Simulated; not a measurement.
## C (Fd-3m, 2 atoms in the cell): from the cell to its phonons

How does C (Fd-3m, 2 atoms in the cell) vibrate, and is this structure a minimum?

Calculated with an electronic-structure code; DFT PBE, scalar-relativistic, plane waves, PAW.

Experimental background.

For C, diamond (bulk crystal), “Fermi level pinning by defects can explain the large reported carbon 1s binding energy variations in diamond” (2019, arxiv:1902.02958) quotes earlier work: lattice constant a (cubic lattice constant, experimental literature value) 3.5669 Å [literature value used as input for the calculation cells; temperature not stated].

“Damage-free highly efficient plasma-assisted polishing of a 20-mm square large mosaic single crystal diamond substrate” (2020, pmc:7655941) reports for C, diamond, by confocal micro-Raman, 532 nm excitation (mosaic (100) single crystal grown by microwave plasma CVD with nitrogen addition, plasma-assisted polished area): Raman mode (first-order diamond Raman line (zone-centre optical phonon), average …) 1332.9 cm⁻¹ [average over several points on polished mosaic CVD crystal; slightly shifted and …].

## 1. Starting point

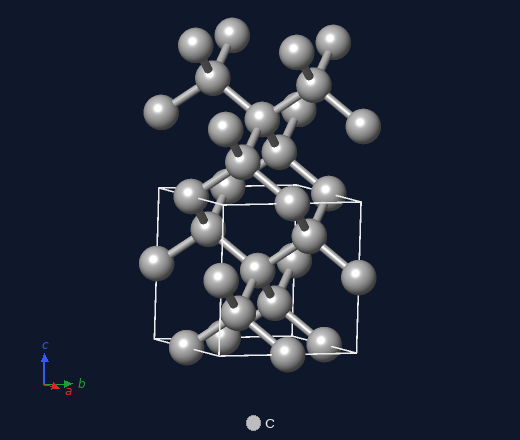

The cell as given, slightly off an axis (carbon light grey). 1×1×2 cells are drawn. This picture shows the conventional cell, with its axes. Some periodic images of atoms are drawn too.

## 2. Bringing the structure to rest

The cell and atoms are relaxed, since residual forces and stress would shift the frequencies.

input.yaml reads:

```yaml
crystal:
  lattice:
    - [0.0, 1.78337, 1.78337]
    - [1.78337, 0.0, 1.78337]
    - [1.78337, 1.78337, 0.0]
  atoms:
    - { symbol: C, position: [0.0, 0.0, 0.0] }
    - { symbol: C, position: [0.25, 0.25, 0.25] }
kpoints:
  mp_grid: { grid: [10, 10, 10] }
hamiltonian:
  xc: pbe
scf:
  occupations: { method: gaussian, width: 0.02 }
output:
  forces: true
  stress: true
  eigenvalues: true
relax:
  adjacent_minimum: "off"
  f_tol: 0.005
  max_steps: 80
  cell: { stress_tol: 0.05 }
```

The run is started by

```
dft run input.yaml --threads 4 --pin off --max-ram 8192MiB --backend cpu --events-out ev --progress --plain --runs-dir out
```

Numbers of over 12 decimals in the logs are rounded to 6 here.

Output:

```text
Engine: dft, x86_64-unknown-linux-gnu
Pseudopotentials: kind: paw
Pseudopotential: C, paw, valence charge 4, recommended cutoff 420 eV (normal), C.paw
Functional definition: PBE
  parameter kappa = 0.804
  parameter beta = 0.066725
  exchange = pbe_x(kappa = kappa, mu = beta*pi^2/3)
  correlation = pbe_c(beta = beta)
Crystal: 2 atoms, lattice volume = 11.344 Å³
Basis set: ecut = 420 eV, 229 PW (Γ), exchange–correlation on 36×36×36 points (8 copies of the dense FFT grid, shifted against one another)
Bands: 8, of which v1, the nominal top of the filled ones, is band 4 counted from 1 (3 counted from 0)
Symmetry: 48 space group operations
Space group: Fd-3m (ITA 227), of the structure as read, at distance tolerance 2.2e-5 Å
k-points: 47 of 1000
Non-local potential: C, projectors of the file, l = 0: 2, l = 1: 2, l = 2: 1
PAW form: soft (Blöchl's): semilocal exchange-correlation on the pseudo side does not see the compensation charge
PAW one-centre angular grid: C, 110 points (default); XC on 64 Gauss nodes
Initial density: superposition of atomic densities (neutral atoms: chi_scale 0, normalization atom), corrected by the library's trained network
Initial wavefunctions: pseudopotential atomic-orbital guess
Functional: x = pbe(κ = 0.804, μ = 0.219515), c = pbe(β = 0.066725)
SCF iter   1: F=—  HF=-501.615205 eV  |F-HF|=—  |Δ(HF+E_count)|=         —  Δρ=1.75e-3  dr2=9.03e-5  ethr=1.77e-3  ⟨swp⟩=5.3  Hψ=2514  notcnv=0
preconditioner: auto → none  [insulator: Δε(μ)=4.187 eV  Ē_g=19.631 eV  σ=0.020 eV  W_gap=1.00  n_scr=0 (ndim 8)  ℏωp=31.2 eV  f_vac=0.000  D(μ)=0.00/eV (n_scr^D=0)  ε∞_Penn≈3.5]
SCF iter   2: F=—  HF=-501.615274 eV  |F-HF|=—  |Δ(HF+E_count)|=   6.92e-5  Δρ=9.10e-4  dr2=2.56e-5  ethr=1.13e-6  ⟨swp⟩=2.0  Hψ=941  notcnv=0
SCF iter   3: F=—  HF=-501.615327 eV  |F-HF|=—  |Δ(HF+E_count)|=   5.24e-5  Δρ=1.45e-4  dr2=1.58e-6  ethr=3.20e-7  ⟨swp⟩=2.1  Hψ=554  notcnv=0
SCF iter   4: F=—  HF=-501.615326 eV  |F-HF|=—  |Δ(HF+E_count)|=   5.13e-7  Δρ=6.58e-5  dr2=2.96e-7  ethr=1.98e-8  ⟨swp⟩=1.3  Hψ=406  notcnv=0
iter 5 did not close the SCF: its close was put off for the readings that it lacked (scf_convergence_deferred on its scf_iter line)
SCF iter   5: F=-501.615326 eV  HF=-501.615326 eV  |F-HF|=3.33e-10  |Δ(HF+E_count)|=   6.05e-8  Δρ=5.58e-6  dr2=1.58e-9  ethr=3.69e-9  ⟨swp⟩=2.4  Hψ=561  notcnv=0
SCF iter   6: F=-501.615326 eV  HF=-501.615326 eV  |F-HF|=8.53e-12  |Δ(HF+E_count)|=  2.48e-10  Δρ=6.08e-7  dr2=1.33e-11  ethr=1.97e-11  ⟨swp⟩=1.2  Hψ=1150  notcnv=0
SCF 1 converged in 6 iterations: F = -501.615326 eV  dr2 = 1.33e-11
  greatest PAW one-centre occupation: 0.644 electrons in one spin orbital (limit 2), on the C atom at site 1 (counted from 0), in its partial waves of l = 0
relax step   1: F+E_penalty+E_count = -501.61532618 eV  Δ(F+E_penalty+E_count) = +0.000e0 eV  max|allowed force component| = 2.776e-17 eV/Å  Δτ_max = 0.0000 Å  P = +1.765 GPa  Ω = 11.344 Å³  (6 SCF iters, dr2 threshold 1.00e-7 eV, accepted)
Crystal: 2 atoms, lattice volume = 11.371 Å³
Initial density: handed on by an earlier stage of this run
Initial wavefunctions: those handed on with the density
iter 1 solved again at ethr=4.81e-7 eV; its pass at ethr=3.10e-3 eV (dr2=3.84e-5 eV) is discarded
SCF iter   1: F=—  HF=-501.615369 eV  |F-HF|=—  |Δ(HF+E_count)|=         —  Δρ=6.18e-4  dr2=3.71e-5  ethr=4.81e-7  ⟨swp⟩=1.0  Hψ=2726  notcnv=0
preconditioner: auto → none  [insulator: Δε(μ)=4.170 eV  Ē_g=19.595 eV  σ=0.020 eV  W_gap=1.00  n_scr=0 (ndim 8)  ℏωp=31.1 eV  f_vac=0.000  D(μ)=0.00/eV (n_scr^D=0)  ε∞_Penn≈3.5]
SCF iter   2: F=—  HF=-501.615359 eV  |F-HF|=—  |Δ(HF+E_count)|=   9.78e-6  Δρ=2.49e-4  dr2=6.33e-6  ethr=4.64e-7  ⟨swp⟩=1.0  Hψ=378  notcnv=0
iter 3 did not close the SCF: its close was put off for the readings that it lacked (scf_convergence_deferred on its scf_iter line)
SCF iter   3: F=-501.615358 eV  HF=-501.615358 eV  |F-HF|=2.68e-8  |Δ(HF+E_count)|=   1.67e-6  Δρ=2.16e-5  dr2=3.58e-8  ethr=7.92e-8  ⟨swp⟩=2.0  Hψ=564  notcnv=0
iter 4 did not close the SCF: its close was put off for the readings that it lacked (scf_convergence_deferred on its scf_iter line)
SCF iter   4: F=-501.615358 eV  HF=-501.615358 eV  |F-HF|=1.46e-9  |Δ(HF+E_count)|=   3.12e-8  Δρ=5.79e-6  dr2=3.27e-9  ethr=4.48e-10  ⟨swp⟩=2.1  Hψ=562  notcnv=0
iter 5 did not close the SCF: its close was put off for the readings that it lacked (scf_convergence_deferred on its scf_iter line)
SCF iter   5: F=-501.615358 eV  HF=-501.615358 eV  |F-HF|=1.89e-11  |Δ(HF+E_count)|=   1.08e-9  Δρ=6.67e-7  dr2=4.16e-11  ethr=4.09e-11  ⟨swp⟩=2.0  Hψ=564  notcnv=0
SCF iter   6: F=-501.615358 eV  HF=-501.615358 eV  |F-HF|=2.27e-13  |Δ(HF+E_count)|=  1.54e-11  Δρ=5.25e-8  dr2=2.52e-13  ethr=1.00e-12  ⟨swp⟩=1.0  Hψ=1093  notcnv=0
SCF 2 converged in 6 iterations: F = -501.615358 eV  dr2 = 2.52e-13
  greatest PAW one-centre occupation: 0.643 electrons in one spin orbital (limit 2), on the C atom at site 1 (counted from 0), in its partial waves of l = 0
relax step   2: F+E_penalty+E_count = -501.61535769 eV  Δ(F+E_penalty+E_count) = -3.151e-5 eV  max|allowed force component| = 1.920e-16 eV/Å  Δτ_max = 0.0000 Å  P = +0.680 GPa  Ω = 11.371 Å³  energy of the carried Pulay correction = -1.780e-4 eV  (6 SCF iters, dr2 threshold 2.00e-7 eV, accepted)
Crystal: 2 atoms, lattice volume = 11.388 Å³
iter 1 solved again at ethr=1.89e-7 eV; its pass at ethr=3.10e-3 eV (dr2=1.51e-5 eV) is discarded
SCF iter   1: F=—  HF=-501.615287 eV  |F-HF|=—  |Δ(HF+E_count)|=         —  Δρ=3.87e-4  dr2=1.46e-5  ethr=1.89e-7  ⟨swp⟩=1.0  Hψ=2725  notcnv=0
preconditioner: auto → none  [insulator: Δε(μ)=4.168 eV  Ē_g=19.572 eV  σ=0.020 eV  W_gap=1.00  n_scr=0 (ndim 8)  ℏωp=31.1 eV  f_vac=0.000  D(μ)=0.00/eV (n_scr^D=0)  ε∞_Penn≈3.5]
SCF iter   2: F=—  HF=-501.615283 eV  |F-HF|=—  |Δ(HF+E_count)|=   3.66e-6  Δρ=1.56e-4  dr2=2.49e-6  ethr=1.82e-7  ⟨swp⟩=1.0  Hψ=378  notcnv=0
iter 3 did not close the SCF: its close was put off for the readings that it lacked (scf_convergence_deferred on its scf_iter line)
SCF iter   3: F=-501.615283 eV  HF=-501.615283 eV  |F-HF|=1.05e-8  |Δ(HF+E_count)|=   6.58e-7  Δρ=1.35e-5  dr2=1.40e-8  ethr=3.11e-8  ⟨swp⟩=2.0  Hψ=564  notcnv=0
iter 4 did not close the SCF: its close was put off for the readings that it lacked (scf_convergence_deferred on its scf_iter line)
SCF iter   4: F=-501.615283 eV  HF=-501.615283 eV  |F-HF|=5.69e-10  |Δ(HF+E_count)|=   1.22e-8  Δρ=3.62e-6  dr2=1.28e-9  ethr=1.75e-10  ⟨swp⟩=2.1  Hψ=563  notcnv=0
iter 5 did not close the SCF: its close was put off for the readings that it lacked (scf_convergence_deferred on its scf_iter line)
SCF iter   5: F=-501.615283 eV  HF=-501.615283 eV  |F-HF|=7.22e-12  |Δ(HF+E_count)|=  4.22e-10  Δρ=4.16e-7  dr2=1.62e-11  ethr=1.60e-11  ⟨swp⟩=2.0  Hψ=564  notcnv=0
SCF iter   6: F=-501.615283 eV  HF=-501.615283 eV  |F-HF|=3.41e-13  |Δ(HF+E_count)|=  3.87e-12  Δρ=3.25e-8  dr2=9.15e-14  ethr=1.00e-12  ⟨swp⟩=1.0  Hψ=940  notcnv=0
SCF 3 converged in 6 iterations: F = -501.615283 eV  dr2 = 9.15e-14
relax step   3: F+E_penalty+E_count = -501.61528278 eV  Δ(F+E_penalty+E_count) = +7.491e-5 eV  max|allowed force component| = 2.128e-16 eV/Å  Δτ_max = 0.0000 Å  P = +0.003 GPa  Ω = 11.388 Å³  energy of the carried Pulay correction = -2.897e-4 eV  (6 SCF iters, dr2 threshold 2.00e-7 eV, accepted)
Initial wavefunctions: pseudopotential atomic-orbital guess (no wavefunctions were taken with the density)
iter 1 solved again at ethr=2.11e-8 eV; its pass at ethr=3.10e-3 eV (dr2=1.68e-6 eV) is discarded
SCF iter   1: F=—  HF=-501.615618 eV  |F-HF|=—  |Δ(HF+E_count)|=         —  Δρ=4.02e-5  dr2=2.65e-8  ethr=2.11e-8  ⟨swp⟩=3.3  Hψ=3684  notcnv=0
preconditioner: auto → none  [insulator: Δε(μ)=4.169 eV  Ē_g=19.572 eV  σ=0.020 eV  W_gap=1.00  n_scr=0 (ndim 8)  ℏωp=31.1 eV  f_vac=0.000  D(μ)=0.00/eV (n_scr^D=0)  ε∞_Penn≈3.5]
SCF iter   2: F=—  HF=-501.615620 eV  |F-HF|=—  |Δ(HF+E_count)|=   2.36e-6  Δρ=2.00e-5  dr2=5.98e-9  ethr=3.32e-10  ⟨swp⟩=2.0  Hψ=540  notcnv=0
SCF iter   3: F=—  HF=-501.615621 eV  |F-HF|=—  |Δ(HF+E_count)|=   1.43e-8  Δρ=1.06e-6  dr2=2.07e-11  ethr=7.47e-11  ⟨swp⟩=2.3  Hψ=549  notcnv=0
iter 4 did not close the SCF: its close was put off for the readings that it lacked (scf_convergence_deferred on its scf_iter line)
SCF iter   4: F=-501.615621 eV  HF=-501.615621 eV  |F-HF|=2.27e-13  |Δ(HF+E_count)|=  5.08e-11  Δρ=4.75e-8  dr2=5.43e-14  ethr=1.00e-12  ⟨swp⟩=1.4  Hψ=426  notcnv=0
iter 5 did not close the SCF: its close was put off for the readings that it lacked (scf_convergence_deferred on its scf_iter line)
SCF iter   5: F=-501.615621 eV  HF=-501.615621 eV  |F-HF|=5.68e-14  |Δ(HF+E_count)|=  1.14e-13  Δρ=3.48e-9  dr2=5.71e-16  ethr=1.00e-12  ⟨swp⟩=1.0  Hψ=376  notcnv=0
iter 6 did not close the SCF: its close was put off for the readings that it lacked (scf_convergence_deferred on its scf_iter line)
SCF iter   6: F=-501.615621 eV  HF=-501.615621 eV  |F-HF|=3.41e-13  |Δ(HF+E_count)|=  1.14e-13  Δρ=5.53e-10  dr2=1.93e-17  ethr=1.00e-12  ⟨swp⟩=1.0  Hψ=376  notcnv=0
iter 7 did not close the SCF: its close was put off for the readings that it lacked (scf_convergence_deferred on its scf_iter line)
SCF iter   7: F=-501.615621 eV  HF=-501.615621 eV  |F-HF|=0.00e0  |Δ(HF+E_count)|=  3.41e-13  Δρ=1.06e-10  dr2=1.14e-18  ethr=1.00e-12  ⟨swp⟩=1.0  Hψ=376  notcnv=0
SCF iter   8: F=-501.615621 eV  HF=-501.615621 eV  |F-HF|=2.27e-13  |Δ(HF+E_count)|=  1.71e-13  Δρ=1.02e-11  dr2=9.52e-21  ethr=1.00e-12  ⟨swp⟩=1.4  Hψ=962  notcnv=0
SCF 4 converged in 8 iterations: F = -501.615621 eV  dr2 = 9.52e-21
relax step   4: F+E_penalty+E_count = -501.61562050 eV  Δ(F+E_penalty+E_count) = -3.377e-4 eV  max|allowed force component| = 4.857e-17 eV/Å  Δτ_max = 0.0000 Å  P = +0.044 GPa  Ω = 11.388 Å³  stress off target by 4.40e-2 GPa  SCF on the basis re-selected at this cell (its energy is not comparable with the rows above)  (8 SCF iters)
basis re-selected at this cell: Δ(F+E_penalty+E_count) = -3.377e-4 eV, ΔP = +0.041 GPa vs the last step (what re-selecting the basis moved, of the pressure what is left beyond the Pulay correction that the steps carried, after the strain that the cell walked since its last selection, with what the two solves' SCF thresholds leave and, on support functions, any second-order correction that the steps lacked; it is no m [...]
SCF converged after 8 iterations
Free energy (F): -501.615621 eV
Harris-Foulkes:  -501.615621 eV  (|F-HF|=2.27e-13)
Internal energy: -501.615621 eV  (E = F + TS)
E sigma→0 (E₀):  -501.615621 eV
Fermi energy:    15.330371 eV
--- Per-component energies (eV) ---
  E_band       = 34.332803
  E_kinetic    = 184.265722
  E_local      = -122.687895  (includes V_loc(G=0)·N_el)
  E_nonlocal   = 53.268151
  E_hartree    = 26.823853
  E_xc         = -97.360993
  E_vxc        = -120.864591  (∫ρ·V_xc dr)
  E_paw        = -198.419719  (= ΣΔE_a)
  E_vpaw       = -13.296306  (= ΣTr[D̂ρ^β])
  E_aug_tail   = 0.000018  (compensation charges beyond the density's cutoff)
  E_ewald      = -347.504756
  E_smearing   = -0.000000  (= −TS)
  E_closure    = 0.000000  (closes the sum)
  Σ components = -501.615621   (vs F -501.615621, Δ=0.00e0)
--- Forces (eV/Å), atoms counted from 1 ---
  atom   1  C      0.00000000     0.00000000     0.00000000
  atom   2  C     -0.00000000    -0.00000000    -0.00000000
  max |Σ_I F_I| component: 4.16e-17 eV/Å
--- Stress (GPa, compression-positive) ---
        0.043974      -0.000000      -0.000000
       -0.000000       0.043974      -0.000000
       -0.000000      -0.000000       0.043974
  P = ⅓ Tr σ = 0.0440 GPa (0.440 kbar)
--- Band table (eV; the first three rows and the last of 47) ---
  k-point 0: bands = ["-8.1806", "13.2457", "13.2457", "13.2457", "18.8286", "18.8286", "18.8286", "26.4339"]
  k-point 1: bands = ["-7.9047", "11.5735", "12.8006", "12.8006", "19.4125", "19.4125", "19.7652", "26.6776"]
  k-point 2: bands = ["-7.0820", "8.3766", "11.9247", "11.9247", "20.5381", "20.5381", "20.9525", "27.3564"]
  k-point 46: bands = ["1.1907", "1.1907", "5.1507", "5.1507", "22.6018", "22.6018", "26.6788", "26.6788"]
--- Relaxed structure (3 steps of the walk, 3 accepted, 1 SCFs on fresh bases) ---
  F+E_penalty+E_count = -501.61562050 eV   max|allowed force component| = 4.857e-17 eV/Å   (the final SCF, on the basis selected at the relaxed cell)
  cell:  # Å, volume = 11.3885 Å³
    - [0, 1.785713, 1.785713]
    - [1.785713, 0, 1.785713]
    - [1.785713, 1.785713, 0]
  atoms:
    - { symbol: C, position: [0, 0, 0] }
    - { symbol: C, position: [0.25, 0.25, 0.25] }
```

The job ended after 2.1 s (4 threads of Intel Xeon at 2.50GHz (Skylake/Cascade Lake), shared host; peak memory 0.29 GiB).

The steps of the relaxation:

| step | energy less that of the first step (eV) | largest force component (eV/Å) | pressure (GPa) | volume (Å³) |
| --- | --- | --- | --- | --- |
| 1 | 0.0000 | 0.0000 | 1.76 | 11.34 |
| 2 | 0.0000 | 0.0000 | 0.68 | 11.37 |
| 3 | 0.0000 | 0.0000 | 0.00 | 11.39 |
| 4* | -0.0003 | 0.0000 | 0.04 | 11.39 |

Relaxation steps marked * repeat the geometry before them on a plane-wave basis chosen anew for their cell, so energy and pressure can jump there.

The run keeps the 48 symmetry operations that it works with, so distortions that break them were not tested.

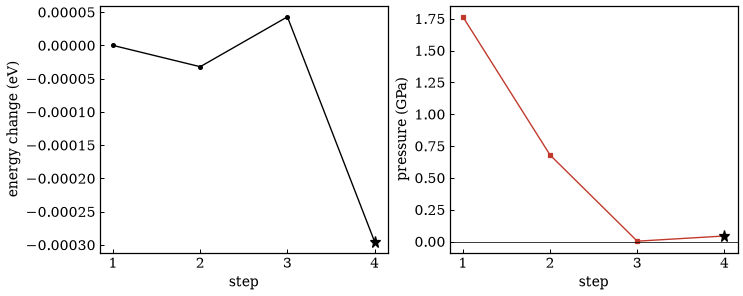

Energy and pressure along the relaxation. Stars mark steps on a basis chosen anew.

```
conventional cell, symmetrised  before  after  change
                         a (Å)   3.567  3.571  +0.1 %
                         b (Å)   3.567  3.571  +0.1 %
                         c (Å)   3.567  3.571  +0.1 %
              volume (Å³/atom)    5.67   5.69  +0.4 %
```

The relaxed structure:

```
C
1.0
     0.00000    1.78571    1.78571
     1.78571    0.00000    1.78571
     1.78571    1.78571    0.00000
C
2
Direct
  0.00000 0.00000 0.00000
  0.25000 0.25000 0.25000
```

This step gave:

- pressure: 0.04397 GPa
- gap on the k-mesh: 4.169 eV
- volume per atom: 5.694 Å³
- direct gap on mesh: 5.583 eV

In this step the volume went from 5.67 to 5.69 Å³/atom.

## 3. Relaxing to small forces for the phonons

Phonons need a cell at rest on their own settings, so the relaxation is repeated with tight tolerances on forces and stress on the k mesh and occupations of the first response run.

input.yaml, the sections that differ from step 2:

```yaml
crystal:
  lattice:
    - [0.0, 1.785713277, 1.785713277]
    - [1.785713277, 0.0, 1.785713277]
    - [1.785713277, 1.785713277, 0.0]
  atoms:
    - { symbol: C, position: [0.0, 0.0, 0.0] }
    - { symbol: C, position: [0.25, 0.25, 0.25] }
scf:
  occupations: { method: fixed }
relax:
  adjacent_minimum: "off"
  f_tol: 0.001
  max_steps: 60
  cell: { stress_tol: 0.01 }
# kpoints, hamiltonian, output: as in step 2
```

Output:

```text
[...]
Crystal: 2 atoms, lattice volume = 11.388 Å³
Basis set: ecut = 420 eV, 229 PW (Γ), exchange–correlation on 36×36×36 points (8 copies of the dense FFT grid, shifted against one another)
Bands: 8, of which v1, the nominal top of the filled ones, is band 4 counted from 1 (3 counted from 0)
Symmetry: 48 space group operations
[...]
k-points: 47 of 1000
[...]
P = ⅓ Tr σ = 0.0000 GPa (0.000 kbar)
--- Band table (eV; the first three rows and the last of 47) ---
[...]
--- Relaxed structure (3 steps of the walk, 3 accepted, 1 SCFs on fresh bases) ---
[...]
cell:  # Å, volume = 11.3896 Å³
    - [0, 1.785773, 1.785773]
    - [1.785773, 0, 1.785773]
    - [1.785773, 1.785773, 0]
  atoms:
    - { symbol: C, position: [0, 0, 0] }
    - { symbol: C, position: [0.250000, 0.250000, 0.250000] }
[key lines of the parts left out:]
SCF converged after 3 iterations
Free energy (F): -501.615613 eV
Fermi energy:    13.243903 eV
```

Wall time 1.6 s (4 threads); peak memory 0.28 GiB.

Little changed from the start: no atom moved by 0.005 Å and no cell edge by 0.1 %.

This step gave:

- pressure: 9.40e-6 GPa
- volume per atom: 5.695 Å³

The forces vanish by symmetry and the pressure is 0.000 GPa, within the tolerances set. The cell now holds 5.69 Å³/atom.

(Continued in part 2 of 2.)

[Logs are printed without paths, hosts, clocks, repeated set-up lines and the standing remarks that a program may print on its own settings, such as how far it seeks lower states.]

[Hosts, paths, dates, database ids (printed as entryN), source tags and the programs' standing remarks are cut or masked in the printed files.]
